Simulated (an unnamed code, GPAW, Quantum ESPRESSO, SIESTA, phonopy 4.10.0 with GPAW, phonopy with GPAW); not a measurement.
# H (Fm-3m): bases and programs for finite displacements, part 3 of 3

How far do programs and bases agree on the phonons of H (Fm-3m)?

unnamed code; DFT LDA, scalar-relativistic, plane waves, PAW (first level; the others are named where they enter).

So far. Step 9 (The level's own cell, SIESTA LDA SZ): The run ended with an error: “Errorcode: 1”. Step 10 (Displaced cells, GPAW LDA szp(dzp)): The largest force component is 0.0058 eV/Å.

### 11. Force constants by phonopy, GPAW LDA szp(dzp)

Level of this step: DFT LDA, scalar-relativistic, numerical atomic orbitals (szp(dzp)), GPAW PAW setups, collinear spin (phonopy 4.10.0 with GPAW).

Forces over shifts give the constants, symmetry fills in the rest, and the drift of the forces is removed so that the acoustic modes vanish at Γ. Only wavevectors that fit the supercell are exact.

phonons.py

```python
import numpy as np
import phonopy

ph = phonopy.load('phonopy_disp.yaml', produce_fc=False, is_nac=False)
f = np.load('forces.npy')
ph.forces = f - f.mean(axis=1, keepdims=True)
ph.produce_force_constants()
ph.symmetrize_force_constants()
ph.run_mesh([3, 3, 3], is_gamma_center=True)
for q, w, x in zip(ph.mesh.qpoints, ph.mesh.weights, ph.mesh.frequencies):
    print('q', np.round(q, 4), 'weight', w, 'THz', np.round(x, 3))
ph.run_mesh([15, 15, 15], is_gamma_center=True)
ph.run_thermal_properties(temperatures=[100, 300], cutoff_frequency=0.05)
for t, F, S, C in zip(*ph.thermal_properties.thermal_properties):
    print(f'T {t:.0f} K  F {F:.3f} kJ/mol  S {S:.3f} J/K/mol  Cv {C:.3f} J/K/mol')
```

The run is started by

```console
$ python phonons.py
```

What it wrote:

```text
q [0. 0. 0.] weight 1 THz [-0. -0. -0.]
q [0.3333 0.     0.    ] weight 8 THz [3.177 3.177 5.717]
q [0.3333 0.3333 0.    ] weight 6 THz [4.422 4.422 5.816]
q [-0.3333  0.3333  0.    ] weight 12 THz [4.519 5.933 5.961]
T 100 K  F 2.516 kJ/mol  S 10.237 J/K/mol  Cv 16.351 J/K/mol
T 300 K  F -2.127 kJ/mol  S 33.293 J/K/mol  Cv 23.699 J/K/mol
```

Numbers from this step:

| Item | Value |
| --- | --- |
| mean frequency | 159 cm⁻¹ |
| Debye temperature (second moment) | 304 K |
| logarithmic mean frequency | 152.9 cm⁻¹ |
| lowest mode on the q mesh (acoustic ones at the zone centre apart) | 106.0 cm⁻¹ |
| zero-point energy per atom | 29.56 meV |
| heat capacity at 300 K | 23.71 J/(mol atoms K) |
| vibrational entropy at 300 K | 33.32 J/(mol atoms K) |

Frequencies (cm⁻¹) at each irreducible wavevector; negative means imaginary. Frequencies by wavevector:

```csv
q (fractions),star,mode 1,mode 2,mode 3
0 0 0,1,0,0,0
0.3333 0 0,8,106,106,190.7
0.3333 0.3333 0,6,147.5,147.5,194
-0.3333 0.3333 0,12,150.8,197.9,198.8
```

Phonopy, no LO-TO term. The phonon branches at the labelled points (cm⁻¹):

```csv
point,branch 1,branch 2,branch 3
Γ,0,0,0
X,171,171,226
U,160,191,211
jump to K,160,191,211
Γ,0,0,0
L,123,123,220
W,169,200,200
X,171,171,226
```

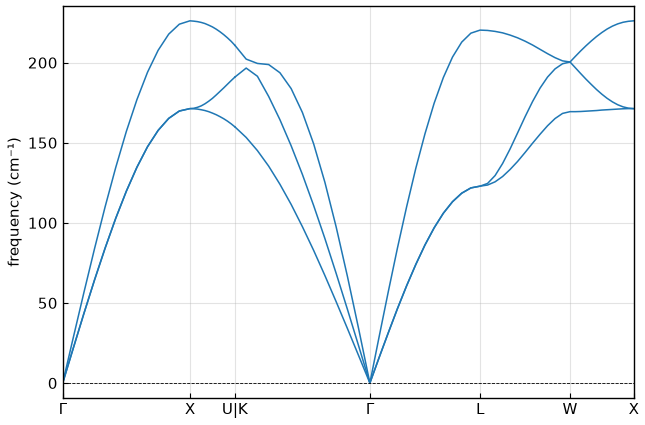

Phonon branches along the path.

Harmonic thermodynamic functions per atom, summed by phonopy over a mesh off the zone centre; melting is ignored. Thermodynamic functions:

```csv
T (K),F_vib (meV/atom),S (J/mol-atom/K),C_V (J/mol-atom/K)
0,29.56,0,0
50,29.26,2.348,6.367
100,26.06,10.26,16.36
200,7.85,23.97,22.28
300,-22.11,33.32,23.71
400,-60.38,40.23,24.24
500,-105,45.66,24.49
600,-154.7,50.14,24.62
700,-208.7,53.95,24.71
800,-266.4,57.25,24.76
900,-327.2,60.17,24.8
1000,-391,62.78,24.83
```

The top of the spectrum, reached at another wavevector, goes from 238 cm⁻¹ in the first level to 226 cm⁻¹ in the same cell.

### 12. The two compared: unnamed-code LDA and GPAW LDA szp(dzp)

Modes are matched by rank at each shared wavevector, so modes of unlike symmetry can be paired where their order differs.

Worked out from the results:

| Quantity | Value |
| --- | --- |
| root-mean-square difference | 9.53 cm⁻¹ |
| largest difference | 17.11 cm⁻¹ |
| root-mean-square difference on the path | 8.5 cm⁻¹ |
| largest difference on the path | 17.6 cm⁻¹ |

Mode numbers are those of the first run; the acoustic modes at Γ are left out. Frequencies side by side, by row:

```csv
q (reciprocal lattice),mode,unnamed-code LDA (cm⁻¹),GPAW LDA szp(dzp) (cm⁻¹)
0 0 0.3333,1,109.2,106
0 0 0.3333,2,109.2,106
0 0 0.3333,3,207.8,190.7
0 0.3333 0.3333,1,159.2,147.5
0 0.3333 0.3333,2,159.2,147.5
0 0.3333 0.3333,3,203.3,194
0 0.3333 -0.3333,1,153.2,150.8
0 0.3333 -0.3333,2,206,197.9
0 0.3333 -0.3333,3,207.5,198.8
```

Lines: unnamed-code LDA. The phonon branches at the labelled points (cm⁻¹):

```csv
point,branch 1,branch 2,branch 3
Γ,0,0,0
X,181,181,235
U,165,200,218
K,165,200,218
Γ,0,0,0
L,123,123,238
W,175,207,207
X,181,181,235
```

The same for GPAW LDA szp(dzp):

```csv
point,branch 1,branch 2,branch 3
Γ,0,0,0
X,171,171,226
U,160,191,211
K,160,191,211
Γ,0,0,0
L,123,123,220
W,169,200,200
X,171,171,226
```

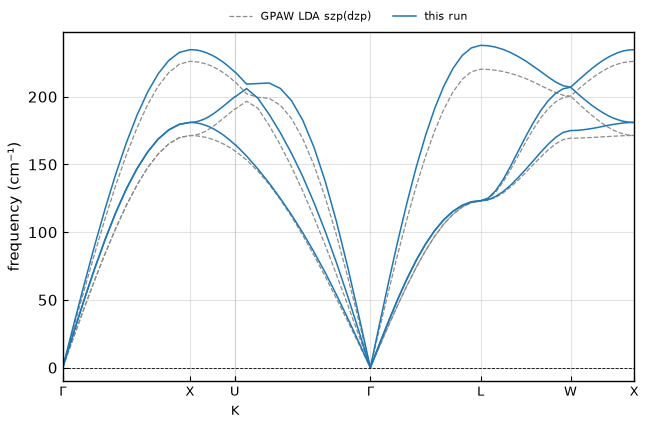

Phonon branches along the path; dashed: GPAW LDA szp(dzp).

Differences on the mesh leave out the acoustic modes at Γ and count each listed wavevector once.

The largest difference on the solved modes is 17.1 cm⁻¹, 7.2 % of the first level's highest frequency, between 208 and 191 cm⁻¹ as paired by rank.

### 13. The ladder

Results are set side by side.

No LO-TO term in any row. Ladder, by row:

```csv
level,volume (Å³/atom),highest (cm⁻¹),mean of the real modes (cm⁻¹),"deepest imaginary point, path included (cm⁻¹; 0: none)",zero-point energy (eV/cell),CPU time (s),supercell
unnamed-code LDA,25.11,237.9,166.8,0,0.03101,11.1,3x3x3
GPAW LDA szp(dzp),25.11,226.1,159,0,0.02956,–,3x3x3
```

The highest mode spans 226.1 to 237.9 cm⁻¹ over the rows.

### 14. What came out

| Property | Result |
| --- | --- |
| space group after relaxation | Fm-3m |
| volume per atom | 25.1 Å³ |
| gap on the k-mesh | 1.13 eV |
| lowest mode on the q mesh (acoustic ones at the zone centre apart) (first level) | 109.2 cm⁻¹ |
| zero-point energy per atom (first level) | 31.0 meV |
| heat capacity at 300 K (first level) | 23.6 J/(mol atoms K) |
| highest frequency, unnamed-code LDA | 237.9 cm⁻¹ |
| highest frequency, GPAW LDA szp(dzp) | 226.1 cm⁻¹ |

What this shows: In the first level's cell, GPAW LDA szp(dzp) misses unnamed-code LDA by 4.0 % of its highest frequency (root mean square). With unnamed-code LDA, H is stable on the wavevectors solved, and its spectrum reaches 238 cm⁻¹. Where modes are paired by rank, a crossing of modes can hide larger changes than these shares show. The relaxed volume lies over 12 % from the listed cell, so the listed entry may be faulty or another phase. No phonons were obtained from Quantum ESPRESSO LDA and SIESTA LDA SZ. These are harmonic frequencies at zero temperature: anharmonic shifts and linewidths and thermal expansion are left out. Ferromagnetic order was imposed by the small cell and the starting moments; the true order may differ, and with it the frequencies. The structure comes from a database and need not be the phase that is stable at ambient conditions.

Measured cost of this study's runs, whether or not they are used above (LDA, spin-polarised, H), on shared hosts:

| program | run | atoms | k-mesh | cutoff | basis | q-mesh | supercell | hardware | runs | wall time |
| --- | --- | --- | --- | --- | --- | --- | --- | --- | --- | --- |
| unnamed code | SCF | 1 | 6×6×6 | 420 eV | – | – | – | 4 threads of Intel Xeon Platinum 8259CL at 2.50GHz (Skylake/Cascade Lake) | 1 | 0.62 s |
| unnamed code | cell relaxation | 1 | 8×8×8 | 420 eV | – | – | – | 4 threads of Intel Xeon Platinum 8259CL at 2.50GHz (Skylake/Cascade Lake) | 3 | 0.91 to 4.6 s each |
| unnamed code | DFPT phonons | 1 | 9×9×9 | 420 eV | – | 3×3×3 | – | 4 threads of Intel Xeon Platinum 8259CL at 2.50GHz (Skylake/Cascade Lake) | 1 | 3.6 s |

[Host names and launcher messages were left out of these logs when they were recorded.]

[Logs are printed without paths, hosts, clocks, repeated set-up lines and the standing remarks that a program may print on its own settings, such as how far it seeks lower states.]

[Hosts, paths, dates, database ids (printed as entryN), source tags and the programs' standing remarks are cut or masked in the printed files.]

[This study's Quantum ESPRESSO runs used version 7.5.]
